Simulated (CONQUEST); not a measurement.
**HgPd: converge calculation**

The run: converge calculation of HgPd (slab, 6 atoms in the cell). Method and program: Kohn-Sham DFT of a periodic cell, LDA, PseudoDojo NC LDA, no spin polarisation (CONQUEST 1.3).

The structure derives from an entry of the Crystallography Open Database. It belongs to a series of runs on one base structure; here: basis = DZP.

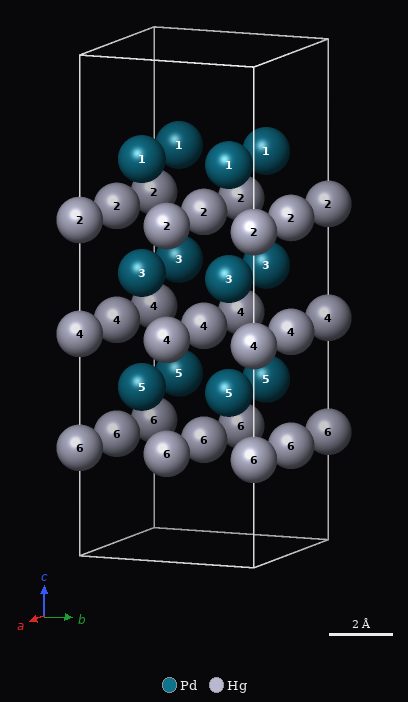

Figure 1. The structure as given in the input (spheres-only view of the 2 × 2 repeat of the cell, with the vacuum cut short, seen slightly off an axis; atoms are numbered from 1 in the order of the input). An atom can appear more than once, as a periodic image.

The input:
```
IO.Title HgPd
IO.Coordinates coords.dat
IO.FractionalAtomicCoords T
IO.Iprint 2
IO.Iprint_init 1
General.NumberOfSpecies 2
General.PseudopotentialType hamann
AtomMove.TypeOfRun static
AtomMove.FullStress T
Grid.GridCutoff 120
DM.SolutionMethod diagon
Diag.MPMesh T
Diag.GammaCentred T
Diag.MPMeshX 4
Diag.MPMeshY 4
Diag.MPMeshZ 1
Diag.kT 0.00183747
minE.SCTolerance 1e-6
SC.MaxIters 100
IO.AtomChargeOutput T
SC.KerkerPreCondition T
SC.KerkerFactor 0.3
SC.LinearMixingFactor 0.3
%block ChemicalSpeciesLabel
1 106.420 Pd
2 200.590 Hg
%endblock
```

Run as:
```bash
OMP_NUM_THREADS=1 Conquest
```

The program's output:
```
Simulation cell dimensions:     5.7258 a0 x     5.7258 a0 x    45.7881 a0

      Atomic coordinates (a0)
         Atom         X         Y         Z  Species
            1    2.8629    2.8629   31.6151        1
            2    0.0000    0.0000   28.1267        2
            3    2.8629    2.8629   24.6382        1
            4    0.0000    0.0000   21.1498        2
            5    2.8629    2.8629   17.6614        1
            6    0.0000    0.0000   14.1729        2

         Monkhorst-Pack mesh:   4 x   4 x   1 gamma-centred
        This calculation includes non-local pseudopotentials,
         with a maximum core radius of      7.40404845

    Job title: HgPd
    Job to be run: static calculation

    Ground state search:
      Support functions represented with PAO basis
      1:1 PAO to SF mapping
      Non-spin-polarised electrons
      Solving for the K matrix using diagonalisation
      Using Fermi-Dirac smearing

    Integration grid size:     32 x   32 x  240

    Integration grid spacing:  0.179 a0 x 0.179 a0 x 0.191 a0

    Number of species:  2
    --------------------------------------------------------
    |   #  mass (au)  Charge (e)  SF Rad (a0)  NSF  Label  |
    --------------------------------------------------------
    |   1    106.420      18.000        7.631   19  Pd     |
    |   2    200.590      20.000        6.868   19  Hg     |
    --------------------------------------------------------
          SCF tolerance:                 0.00000100
          SCF iterations:               100

    LibXC version:  6. 2. 2
    Using the LDA functional Slater exchange
    Using the LDA functional Perdew & Wang

           radial cut-off to be used is taken to be max PAO cut-off radius for this species:    7.404048

           greatest ang. mom. for making density from PAOs:  2

           radial cut-off to be used is taken to be max PAO cut-off radius for this species:    6.540870

           greatest ang. mom. for making density from PAOs:  2
    Minimum blocs/proc is     3840. Maximum blocs/proc is     3840
    set_atom_dens: In set_atomic_density, electrons :     114.000000000000
 matrix_size & matrix_size_padH =          114         114

    Screened ion int: energy:    -727.929167167474 Ha

    new_SC_potl: Starting.  Tolerance:  0.10000E-05

    PulayMixSC: Starting Pulay mixing, A_up =  0.300 A_dn =  0.300
    PulayMixSC: Spin non-polarised calculation.
    PulayMixSC: with Kerker preconditioning, q0 =  0.300
          Harris-Foulkes Energy            :      -905.062177408021171 Ha
          GroundState Energy (E-(1/2)TS)   :      -905.062689873635918 Ha
          Free Energy (E-TS)               :      -905.063202339250779 Ha
          DFT Total Energy                 :      -904.585365197464853 Ha
          Total number of electrons        :       114.000000000007404
    PulayMixSC: Pulay iteration     1 residual:              0.11543E-02
          Harris-Foulkes Energy            :      -905.043292995547517 Ha
          GroundState Energy (E-(1/2)TS)   :      -905.043890380917446 Ha
          Free Energy (E-TS)               :      -905.044487766287375 Ha
          DFT Total Energy                 :      -904.727382953779966 Ha
          Total number of electrons        :       114.000025973163190
    PulayMixSC: Pulay iteration     2 residual:              0.89673E-03
          Harris-Foulkes Energy            :      -905.014628404602718 Ha
          GroundState Energy (E-(1/2)TS)   :      -905.015126736013940 Ha
          Free Energy (E-TS)               :      -905.015625067425276 Ha
          DFT Total Energy                 :      -904.926235087131886 Ha
          Total number of electrons        :       114.000088322005482
    PulayMixSC: Pulay iteration     3 residual:              0.42946E-03
          Harris-Foulkes Energy            :      -905.009415413306215 Ha
          GroundState Energy (E-(1/2)TS)   :      -905.009881715982374 Ha
          Free Energy (E-TS)               :      -905.010348018658419 Ha
          DFT Total Energy                 :      -904.938398020034811 Ha
          Total number of electrons        :       114.000093656886449
    PulayMixSC: Pulay iteration     4 residual:              0.26724E-03
          Harris-Foulkes Energy            :      -905.006632371986939 Ha
          GroundState Energy (E-(1/2)TS)   :      -905.007104514233106 Ha
          Free Energy (E-TS)               :      -905.007576656479273 Ha
          DFT Total Energy                 :      -904.958147235845445 Ha
          Total number of electrons        :       114.000092741520362
    PulayMixSC: Pulay iteration     5 residual:              0.17248E-03
          Harris-Foulkes Energy            :      -905.004777138623240 Ha
          GroundState Energy (E-(1/2)TS)   :      -905.005335484379998 Ha
          Free Energy (E-TS)               :      -905.005893830136870 Ha
          DFT Total Energy                 :      -904.987867283981927 Ha
          Total number of electrons        :       114.000080101173864
    PulayMixSC: Pulay iteration     6 residual:              0.79585E-04
          Harris-Foulkes Energy            :      -905.004338135845842 Ha
          GroundState Energy (E-(1/2)TS)   :      -905.004914480386333 Ha
          Free Energy (E-TS)               :      -905.005490824926824 Ha
          DFT Total Energy                 :      -904.994919589186338 Ha
          Total number of electrons        :       114.000077034695536
    PulayMixSC: Pulay iteration     7 residual:              0.53710E-04
          Harris-Foulkes Energy            :      -905.004102821343963 Ha
          GroundState Energy (E-(1/2)TS)   :      -905.004692425491157 Ha
          Free Energy (E-TS)               :      -905.005282029638465 Ha
          DFT Total Energy                 :      -904.999470852257673 Ha
          Total number of electrons        :       114.000079277563060
    PulayMixSC: Pulay iteration     8 residual:              0.38223E-04
          Harris-Foulkes Energy            :      -905.004021499599617 Ha
          GroundState Energy (E-(1/2)TS)   :      -905.004617036155423 Ha
          Free Energy (E-TS)               :      -905.005212572711116 Ha
          DFT Total Energy                 :      -905.000853384652601 Ha
          Total number of electrons        :       114.000081193812349
    PulayMixSC: Pulay iteration     9 residual:              0.31032E-04
          Harris-Foulkes Energy            :      -905.003935154057103 Ha
          GroundState Energy (E-(1/2)TS)   :      -905.004537379322642 Ha
          Free Energy (E-TS)               :      -905.005139604588180 Ha
          DFT Total Energy                 :      -905.002102211708234 Ha
          Total number of electrons        :       114.000083314577921
    PulayMixSC: Pulay iteration    10 residual:              0.23729E-04
          Harris-Foulkes Energy            :      -905.003895963963487 Ha
          GroundState Energy (E-(1/2)TS)   :      -905.004502267880412 Ha
          Free Energy (E-TS)               :      -905.005108571797450 Ha
          DFT Total Energy                 :      -905.002667423984803 Ha
          Total number of electrons        :       114.000083793001906
[... 27 further cycles ...]
    PulayMixSC: Pulay iteration    38 residual:              0.17329E-05
          Harris-Foulkes Energy            :      -905.003921258061837 Ha
          GroundState Energy (E-(1/2)TS)   :      -905.004527633272460 Ha
          Free Energy (E-TS)               :      -905.005134008482969 Ha
          DFT Total Energy                 :      -905.003934452412182 Ha
          Total number of electrons        :       114.000083219358160
    PulayMixSC: Pulay iteration    39 residual:              0.16492E-05
          Harris-Foulkes Energy            :      -905.003921509973225 Ha
          GroundState Energy (E-(1/2)TS)   :      -905.004527933243480 Ha
          Free Energy (E-TS)               :      -905.005134356513736 Ha
          DFT Total Energy                 :      -905.003935215282240 Ha
          Total number of electrons        :       114.000082855008230
    PulayMixSC: Pulay iteration    40 residual:              0.15925E-05
          Harris-Foulkes Energy            :      -905.003922428817646 Ha
          GroundState Energy (E-(1/2)TS)   :      -905.004528917738298 Ha
          Free Energy (E-TS)               :      -905.005135406658951 Ha
          DFT Total Energy                 :      -905.003936695022844 Ha
          Total number of electrons        :       114.000080489605423
    PulayMixSC: Pulay iteration    41 residual:              0.14893E-05
          Harris-Foulkes Energy            :      -905.003922485039311 Ha
          GroundState Energy (E-(1/2)TS)   :      -905.004528954683678 Ha
          Free Energy (E-TS)               :      -905.005135424328159 Ha
          DFT Total Energy                 :      -905.003936717967576 Ha
          Total number of electrons        :       114.000080812771188
    PulayMixSC: Pulay iteration    42 residual:              0.14289E-05
          Harris-Foulkes Energy            :      -905.003924471083110 Ha
          GroundState Energy (E-(1/2)TS)   :      -905.004530852200105 Ha
          Free Energy (E-TS)               :      -905.005137233317100 Ha
          DFT Total Energy                 :      -905.003937694597880 Ha
          Total number of electrons        :       114.000077843433502
    PulayMixSC: Pulay iteration    43 residual:              0.12724E-05
          Harris-Foulkes Energy            :      -905.003926089492666 Ha
          GroundState Energy (E-(1/2)TS)   :      -905.004532449189128 Ha
          Free Energy (E-TS)               :      -905.005138808885590 Ha
          DFT Total Energy                 :      -905.003938634696055 Ha
          Total number of electrons        :       114.000076792685590
    PulayMixSC: Pulay iteration    44 residual:              0.12059E-05
          Harris-Foulkes Energy            :      -905.003927435796413 Ha
          GroundState Energy (E-(1/2)TS)   :      -905.004533744515697 Ha
          Free Energy (E-TS)               :      -905.005140053234868 Ha
          DFT Total Energy                 :      -905.003938771590356 Ha
          Total number of electrons        :       114.000081407517115
    PulayMixSC: Pulay iteration    45 residual:              0.11198E-05
          Harris-Foulkes Energy            :      -905.003929676860366 Ha
          GroundState Energy (E-(1/2)TS)   :      -905.004535876990644 Ha
          Free Energy (E-TS)               :      -905.005142077120809 Ha
          DFT Total Energy                 :      -905.003939428245417 Ha
          Total number of electrons        :       114.000084593155108
    PulayMixSC: Pulay iteration    46 residual:              0.10381E-05
          Harris-Foulkes Energy            :      -905.003931437493293 Ha
          GroundState Energy (E-(1/2)TS)   :      -905.004537527522984 Ha
          Free Energy (E-TS)               :      -905.005143617552676 Ha
          DFT Total Energy                 :      -905.003939258823834 Ha
          Total number of electrons        :       114.000085326724744
    PulayMixSC: Pulay iteration    47 residual:              0.92291E-06
    PulayMixSC: Reached SCF tolerance of  0.92291E-06 after     47 iterations
      | Number of electrons      =       114.000085
      |* band energy as 2Tr[K.H] =      -149.706802674932106 Ha
      |  screened ion-ion energy =      -727.929167167473565 Ha
      |  Ha correction           =         3.253594189691452 Ha
      |  XC correction           =       -30.621592528419292 Ha
      | GS Energy as E-(1/2)TS   =      -905.004537527522984 Ha
      | Free Energy as E-TS      =      -905.005143617552676 Ha
      |* Harris-Foulkes energy   =      -905.003931437493293 Ha
      |* DFT total energy        =      -905.003939258823834 Ha
      |  estimated accuracy      =         0.000007821330541 Ha

    force: Forces on atoms (Ha/a0)
    force:  Atom   X              Y              Z
    force:     1  -0.0000000000  -0.0000000000  -0.0122151318
    force:     2   0.0000000000   0.0000000000   0.0092999099
    force:     3   0.0000000000  -0.0000000000  -0.0024566832
    force:     4   0.0000000000   0.0000000000   0.0032775071
    force:     5  -0.0000000000  -0.0000000000  -0.0009656377
    force:     6   0.0000000000   0.0000000000   0.0025979167

    force: Maximum force :        0.01221513(Ha/a0) on atom         1 in z direction
    force: Force Residual:        0.00658479 Ha/a0
    force: Total stress:          2.29673529     0.00000000     0.00000000 GPa
                            -0.00000000     2.29673529     0.00000000
                             0.00000000     0.00000000     1.54182923
    force: Average pressure:     -2.04509994 GPa

    force: Finished force
    get_E_and_F: Change in energy during last step of electronic optimisation: -0.17606E-05

    BIBLIOGRAPHY: Please consider citing the following references in the conquest.bib file

    CONQUEST:         Bowler2002pt, Miyazaki2004, Nakata2020
    Basis:            Bowler2019
    DM:               Bowler:2006xr
    Pseudopotentials: Hamann2013, Bowler2019
    XC references from LibXC:
      P. A. M. Dirac.,  Math. Proc. Cambridge Philos. Soc. 26, 376 (1930)
```

File coords.dat:
```
    5.7257805033     0.0000000000     0.0000000000
    0.0000000000     5.7257805033     0.0000000000
    0.0000000000     0.0000000000    45.7880639997
6
  0.5000000000   0.5000000000   0.6904663640 1 T T T
  0.0000000000   0.0000000000   0.6142798180 2 T T T
  0.5000000000   0.5000000000   0.5380932730 1 T T T
  0.0000000000   0.0000000000   0.4619067270 2 T T T
  0.5000000000   0.5000000000   0.3857201820 1 T T T
  0.0000000000   0.0000000000   0.3095336360 2 T T T
```

Results in brief:

```tsv
quantity	value
outcome	converged
electrons treated	114
free energy	−24626.4445 eV
gap on the k-point mesh	none (metallic)
largest force (length of the vector)	0.628 eV/Å
hardware	1 thread of AMD EPYC (Zen 3), 24 GiB of memory available, shared host
wall time	2.8 min
peak memory	1.2 GiB
```

Settings chosen away from the usual ones: basis = DZP. The settings depart from the standard set-up of this series, which can bear on the numbers. Spin–orbit coupling is left out, which matters for Hg.
